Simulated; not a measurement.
## Electronic structure of SiO2 in real space

The calculation's input:

```
crystal:
  lattice:
    - [4.1551517022, 0.0, 0.0]
    - [0.0, 4.4460123214, 0.0]
    - [0.0, 0.0, 2.6613102772]
  atoms:
    - { symbol: Si, position: [0.5, 0.5, 0.5] }
    - { symbol: Si, position: [0.0, 0.0, 0.0] }
    - { symbol: O, position: [0.6558974702, 0.7329531286, 0.0] }
    - { symbol: O, position: [0.1558974702, 0.7670468714, 0.5] }
    - { symbol: O, position: [0.3441025298, 0.2670468714, 0.0] }
    - { symbol: O, position: [0.8441025298, 0.2329531286, 0.5] }
basis:
  ecutwfc: 520.0
kpoints:
  mp_grid: { grid: [6, 6, 8] }
hamiltonian:
  xc: lda
  pseudopotentials: { kind: paw, paw: { folder: soft_1 } }
scf:
  occupations: { method: gaussian, width: 0.05 }
output:
  forces: true
  stress: true
  eigenvalues: true
  write_density: true
  write_potential: true
  elf: true
  volumetric_format: npy
```

Launched as:

```sh
dft run input.yaml --threads 2 --pin off --max-ram 4096MiB --backend cpu --events-out ev --progress --plain --runs-dir out
```

Below, planes, directions and counts refer to the conventional cell (a = 4.16 Å, b = 4.45 Å, c = 2.66 Å, α = 90.00°, β = 90.00°, γ = 90.00°).

Space group Pnnm; a point of a scan over the structure, not its minimum; a structure from a database of computed crystals, not necessarily the ambient phase; changed on purpose from its base cell (mode 4 frozen in at -0.226 Å, normal strain along y +0.0700); not relaxed (largest force 1.7 eV/Å); computed pressure about −22 GPa in this cell; PAW files of the earlier set (soft_1).

Computed with DFT LDA, scalar-relativistic, plane waves, PAW.

In a PAW calculation such maps are meaningful between the atoms, not at the nuclei.

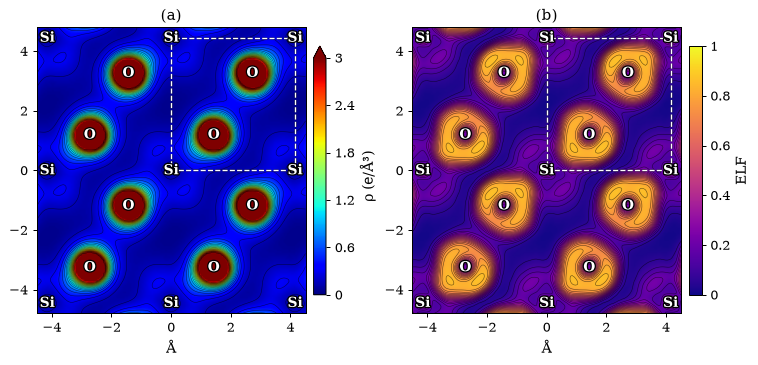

Figure 1. (a) valence pseudo-density; (b) electron localisation function on the (001) plane of the conventional cell.

> Describe what can be read from this map.

The section cuts through Si and O sites.
Si–O (1.86 Å): the density is about 0.76 e/Å³ at the midpoint; the ELF peaks at about 0.85 between the atoms.
Between the atoms the lowest density in this plane is 0.04 e/Å³.
The ELF also peaks beside O, away from the bonds: lone-pair regions.

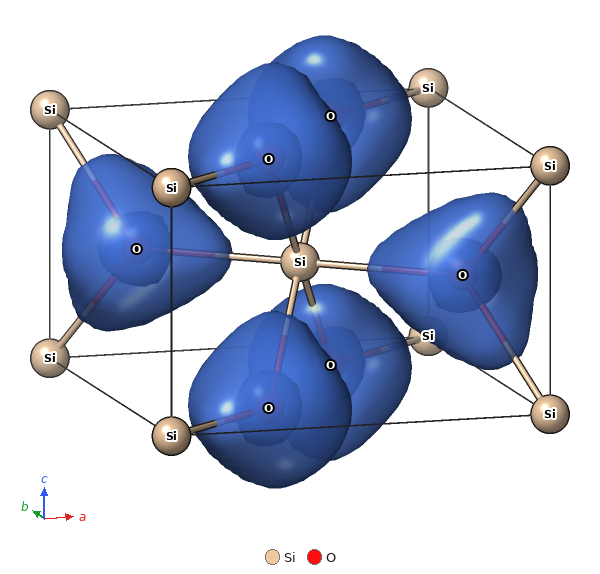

Figure 2. Isosurface of the electron localisation function at 0.7 (blue), seen slightly off an axis. Only the valence region is drawn (cores and ρ < 0.01 e/Å³ removed). Sticks mark near contacts.

> Identify the bonds, lone pairs and shells in this picture.

The surface consists of four regions on O in which the atom's valence shell and bonds are merged, counted in one cell of 6 atoms. Regions shared between cells count once. Along the contacts the grid gives the following. Si–O (1.81 Å): the ELF peaks at about 0.85 between the atoms.

> Does the calculation give a band gap?

It is gapped, with a Kohn–Sham gap of 4.4 eV on the k-point mesh, an upper bound to the gap of this method.

Cost: the LDA single point behind this (6 atoms in its input) took 8.3 s of wall time on 2 threads of Arm Neoverse N1, with a peak memory of 0.36 GiB. The host was shared, and the program was a development build.
